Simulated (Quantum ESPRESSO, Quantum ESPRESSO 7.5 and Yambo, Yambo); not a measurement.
# TlBr (Pm-3m): Bethe-Salpeter spectra with Yambo

Wanted: excitons and ε₂ of TlBr (Pm-3m), with cost.

Method: PBE and many-body steps on it, plane waves, in Quantum ESPRESSO 7.5 and Yambo 5.3.0.

**1. Starting point**

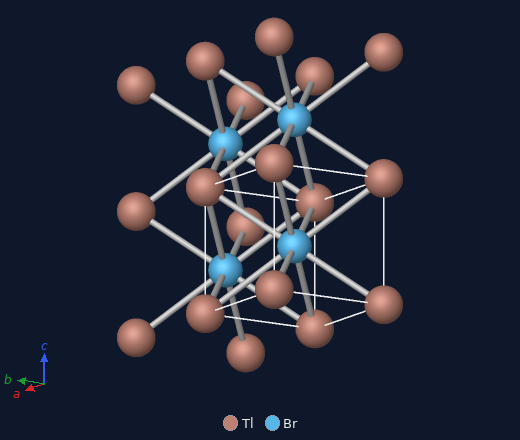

The starting structure, seen from a free direction (thallium pink, bromine blue). 2×1×2 cells are drawn. Some periodic images of atoms are drawn too.

As a file:

```cif
data_structure
_symmetry_space_group_name_H-M 'P 1'
_symmetry_Int_Tables_number 1
_cell_length_a 3.9800
_cell_length_b 3.9800
_cell_length_c 3.9800
_cell_angle_alpha 90.000
_cell_angle_beta 90.000
_cell_angle_gamma 90.000
_cell_volume 63.04
loop_
_atom_site_label
_atom_site_type_symbol
_atom_site_fract_x
_atom_site_fract_y
_atom_site_fract_z
_atom_site_occupancy
Tl1 Tl 0.00000 0.00000 0.00000 1
Br2 Br 0.50000 0.50000 0.50000 1
```

The cell and positions come from the Crystallography Open Database and are kept as given unless a step says otherwise. Spin-orbit coupling is left out unless a step names it.

**2. Empty states on the mesh, 4×4×4 mesh, 162 bands**

This step: Quantum ESPRESSO 7.5; DFT, PBE, plane waves, norm-conserving pseudopotentials.

The sums over transitions need many empty states on a uniform mesh; this step solves for them.

Contents of pw.in:

```
&control
  calculation = 'nscf'
  prefix = 'x'
  outdir = 'o'
  pseudo_dir = 'pseudo'
/
&system
  ibrav = 0
  nat = 2
  ntyp = 2
  ecutwfc = 76.0
  nbnd = 162
  force_symmorphic = .true.
/
&electrons
  conv_thr = 1e-9
  electron_maxstep = 80
  diago_full_acc = .true.
  diago_thr_init = 5e-6
/
ATOMIC_SPECIES
  Tl 204.38 Tl.upf
  Br 79.904 Br.upf
CELL_PARAMETERS angstrom
  3.9800000000 0.0000000000 0.0000000000
  0.0000000000 3.9800000000 0.0000000000
  0.0000000000 0.0000000000 3.9800000000
ATOMIC_POSITIONS crystal
  Tl 0.0000000000 0.0000000000 0.0000000000
  Br 0.5000000000 0.5000000000 0.5000000000
K_POINTS automatic
  4 4 4 0 0 0
```

On the command line:

```bash
$ OMP_NUM_THREADS=1 mpirun -n 4 pw.x -nk 4 -in pw.in > pw.out
```

Log:

```text
Program PWSCF v.7.5 starts

     This program is part of the open-source Quantum ESPRESSO suite
     for quantum simulation of materials; please cite
         "P. Giannozzi et al., J. Phys.:Condens. Matter 21 395502 (2009);
         "P. Giannozzi et al., J. Phys.:Condens. Matter 29 465901 (2017);
         "P. Giannozzi et al., J. Chem. Phys. 152 154105 (2020);
     in publications or presentations arising from this work. More details at

     Atomic positions and unit cell read from directory:
     o/x.save/

     Message from routine setup:
[...]
k = 0.0000 0.0000-0.5000 (  4748 PWs)   bands (ev):

[...]
55.0355  55.1571  55.4642  56.1786  57.0943  57.7847  57.7847  59.0176
     [... 9 further rows ...]
    96.7059  97.5828  98.2717  98.3390  99.8343 100.0237 100.0237 100.1866
   100.1866 100.8100

          k = 0.0000 0.2500 0.2500 (  4741 PWs)   bands (ev):

     [... further k-points ...]

     highest occupied, lowest unoccupied level (ev):     7.5293    9.3938

     XML data file, pseudopotentials, collected wavefunctions

=------------------------------------------------------------------------------=
   JOB DONE.
=------------------------------------------------------------------------------=
```

It took 18 s on 4 MPI ranks of Arm Neoverse V2, shared host; peak memory 0.47 GiB; 70 s of CPU time.

Numbers from this step:

```
gap                                                           : 1.864 eV
k of the valence top                                          : 0, 0, -0.5
k of the conduction bottom                                    : 0, 0, -0.5
least direct gap                                              : 1.864 eV
k points computed                                             : 10
lowest point of the top converged band, above the valence top : 91.5119 eV
```

On this mesh the gap is 1.864 eV.

The density comes from a self-consistent run that is not shown.

**3. Conversion and set-up**

This step: Yambo 5.3.0; conversion and set-up on PBE, plane waves, norm-conserving pseudopotentials.

The states are converted to the many-body program's format and the q mesh is built.

On the command line:

```bash
$ (cd o/x.save; p2y > p2y.log; mv SAVE ../..); yambo > setup.log
```

Log:

```text
 Yambo, version 5.3.0

 [02] CORE Variables Setup
 =========================

  [02.01] Unit cells
  ==================

  Cell kind             :  CUB
  Atoms in the cell     :  Tl  Br
  number of Tl atoms    :  1
  number of Br atoms    :  1

  List of atomic masses
  Mass of Tl    :  204.3800
  Mass of Br    :  79.90400

  List of atomic coordinates    : [cc]
  Tl1       :  0.000000  0.000000  0.000000  order 1
  Br1       :  3.760555  3.760555  3.760555  order 2

  Alat factors          :  7.521110  7.521110  7.521110 [a.u.]
  Direct lattice volume :  425.4473 [a.u.]
[...]
IBZ Q-points                                      :  10
 BZ  Q-points                                      :   64

 K/Q-points units:
 rlu = crystal or reduced units; cc = cartesian coordinates; iku = interal k-units

 Q [ 1]         [rlu]:  0.000000  0.000000  0.000000
 Q [ 2]         [rlu]:  0.000000  0.000000  0.250000
 Q [ 3]         [rlu]:  0.000000  0.000000 -0.500000
[...]
Q [ 8]         [rlu]:  0.250000  0.250000 -0.500000
 Q [ 9]         [rlu]:  0.250000 -0.500000 -0.500000
 Q [10]         [rlu]: -0.500000 -0.500000 -0.500000

  [03.01] X indexes
  =================

   [03.01.01] Sigma indexes
   ========================

 [06] Game Over & Game summary
```

**4. Screening and self-energy, 4×4×4 mesh, 162 bands, screening to 163.3 eV**

Now the one-shot GW correction: screening in the RPA, then the self-energy of the levels asked for.

This step: G0W0 on PBE, plane waves, norm-conserving pseudopotentials.

Contents of gw1.in:

```
HF_and_locXC
gw0
dyson
ppa
em1d
rim_cut
RandQpts= 1000000
RandGvec= 1 RL
EXXRLvcs= 76 Ry
VXCRLvcs= 304 Ry
Chimod= "HARTREE"
% BndsRnXp
 1 | 162 |
%
NGsBlkXp= 12 Ry
% LongDrXp
 1 | 1 | 1 |
%
% GbndRnge
 1 | 162 |
%
DysSolver= "n"
ExtendOut
PPAPntXp= 27.21138 eV
% QPkrange
 3 | 3 | 18 | 21 |
 1 | 1 | 18 | 21 |
%
```

On the command line:

```bash
$ OMP_NUM_THREADS=1 mpirun -n 4 yambo -F gw1.in -J gw1 -C gw1 > gw1.log
```

Log:

```text
 Yambo, version 5.3.0

 [02] CORE Variables Setup
 =========================

  [... cell, symmetries and grids as in the set-up ...]

  [02.05] Energies & Occupations
  ==============================

  [X] === General ===
  [X] Electronic Temperature                        :  0.000000  0.000000 [eV K]
  [X] Bosonic    Temperature                        :  0.000000  0.000000 [eV K]
  [X] Finite Temperature mode                       : no
  [X] El. density                                   :  0.60275E+24 [cm-3]
[...]
QP @ state[ 1 ] b range                          :  18  21
   QP @ state[ 2 ] K range                          :  3  3
   QP @ state[ 2 ] b range                          :  18  21
   GF energies kind                                 : Perdew, Burke & Ernzerhof(X)+Perdew, Burke & Ernzerhof(C)
   GF WF`s kind                                     : Perdew, Burke & Ernzerhof(X)+Perdew, Burke & Ernzerhof(C)
   Xs energies kind                                 : Perdew, Burke & Ernzerhof(X)+Perdew, Burke & Ernzerhof(C)
   Xs WF`s kind                                     : Perdew, Burke & Ernzerhof(X)+Perdew, Burke & Ernzerhof(C)

 [11] Game Over & Game summary
```

This step gave:

```
G0W0 gap on the points computed              : 3.448 eV
starting gap on the mesh                     : 1.864 eV
k of the valence top                         : 0, 0, -0.5
k of the conduction bottom                   : 0, 0, -0.5
least direct G0W0 gap on the computed points : 3.448 eV
```

The gap on the mesh goes from 1.86 eV to 3.45 eV, a correction of +1.58 eV.

The gap opens by 1.583 eV; the next steps shift the empty bands rigidly by 1.583 eV. The exciton steps add spin-orbit coupling, which this shift does not hold.

**5. Empty states on the mesh, 4×4×4 mesh, 66 bands**

This step: Quantum ESPRESSO 7.5; DFT, PBE with spin-orbit coupling, plane waves, norm-conserving pseudopotentials.

pw.in: that of step 2 with these lines changed.

```diff
@@ -11,4 +11,6 @@
   ecutwfc = 76.0
-  nbnd = 162
+  nbnd = 66
   force_symmorphic = .true.
+  noncolin = .true.
+  lspinorb = .true.
 /
```

On the command line:

```bash
$ OMP_NUM_THREADS=1 mpirun -n 4 pw.x -nk 4 -in pw.in > pw.out
```

Log:

```text
[banner, memory and clock lines left out]
Program PWSCF v.7.5 starts

     Atomic positions and unit cell read from directory:
     o/x.save/

     Message from routine setup:
     using ibrav=0 with symmetry is DISCOURAGED, use correct ibrav instead

     G-vector sticks info

     bravais-lattice index     =            0
     lattice parameter (alat)  =       7.5211  a.u.
     unit-cell volume          =     425.4473 (a.u.)^3
     number of atoms/cell      =            2
     number of atomic types    =            2
     number of electrons       =        38.00
[...]
-117.5246-117.5246 -77.7633 -77.7633 -57.5539 -57.5539 -57.5537 -57.5537
[...]
25.9296  25.9296

          k = 0.0000 0.0000-0.5000 (  4748 PWs)   bands (ev):

  -117.5246-117.5246 -77.7634 -77.7634 -57.5541 -57.5541 -57.5537 -57.5537
[...]
20.7437  20.7438  21.0538  21.0538  21.5360  21.5360  22.1794  22.1794
    22.3227  22.3227  22.5258  22.5258  22.6228  22.6228  22.7296  22.7296
    26.4875  26.4876

          k = 0.0000 0.2500 0.2500 (  4741 PWs)   bands (ev):

     [... further k-points ...]

     highest occupied, lowest unoccupied level (ev):     7.5656    8.8171

     XML data file, pseudopotentials, collected wavefunctions
```

The job ended after 8.7 s (4 MPI ranks; peak memory 0.46 GiB; 34 s of CPU time).

Numbers from this step:

```yaml
gap: 1.252 eV
k_of_the_valence_top: 0, 0, -0.5
k_of_the_conduction_bottom: -0.5, -0.5, -0.5
least_direct_gap: 1.652 eV
k_points_computed: 10
lowest_point_of_the_top_converged_band_above_the_valence_top: 15.92 eV
```

On this mesh the gap is 1.252 eV.

The density comes from a self-consistent run that is not shown, made with spin-orbit coupling and fully relativistic files.

**6. Conversion and set-up**

This step: Yambo 5.3.0; conversion and set-up on PBE with spin-orbit coupling, plane waves, norm-conserving pseudopotentials.

On the command line:

```bash
$ (cd o/x.save; p2y > p2y.log; mv SAVE ../..); yambo > setup.log
```

Log:

```text
 Yambo, version 5.3.0

 [02] CORE Variables Setup
 =========================

  [02.01] Unit cells
  ==================

  Cell kind             :  CUB
  Atoms in the cell     :  Tl  Br
  number of Tl atoms    :  1
  number of Br atoms    :  1

  List of atomic masses
  Mass of Tl    :  204.3800
  Mass of Br    :  79.90400

  List of atomic coordinates    : [cc]
  Tl1       :  0.000000  0.000000  0.000000  order 1
  Br1       :  3.760555  3.760555  3.760555  order 2

  Alat factors          :  7.521110  7.521110  7.521110 [a.u.]
  Direct lattice volume :  425.4473 [a.u.]
[...]
IBZ Q-points                                      :  10
 BZ  Q-points                                      :   64

 K/Q-points units:
 rlu = crystal or reduced units; cc = cartesian coordinates; iku = interal k-units

 Q [ 1]         [rlu]:  0.000000  0.000000  0.000000
 Q [ 2]         [rlu]:  0.000000  0.000000  0.250000
 Q [ 3]         [rlu]:  0.000000  0.000000 -0.500000
[...]
Q [ 8]         [rlu]:  0.250000  0.250000 -0.500000
 Q [ 9]         [rlu]:  0.250000 -0.500000 -0.500000
 Q [10]         [rlu]: -0.500000 -0.500000 -0.500000

  [03.01] X indexes
  =================

   [03.01.01] Sigma indexes
   ========================

 [06] Game Over & Game summary
```

[end of part 1 of 3]

[Paths, hosts, dates, memory and timing lines, banners, echoed tables and standing remarks are left out of the program output.]

[Logs are printed without paths, hosts, clocks, repeated set-up lines and the standing remarks that a program may print on its own settings, such as how far it seeks lower states.]

[Runs of the session that timed out or met a known fault of the program may be left out.]

[Hosts, paths, dates, database ids (printed as entryN), source tags and the programs' standing remarks are cut or masked in the printed files.]
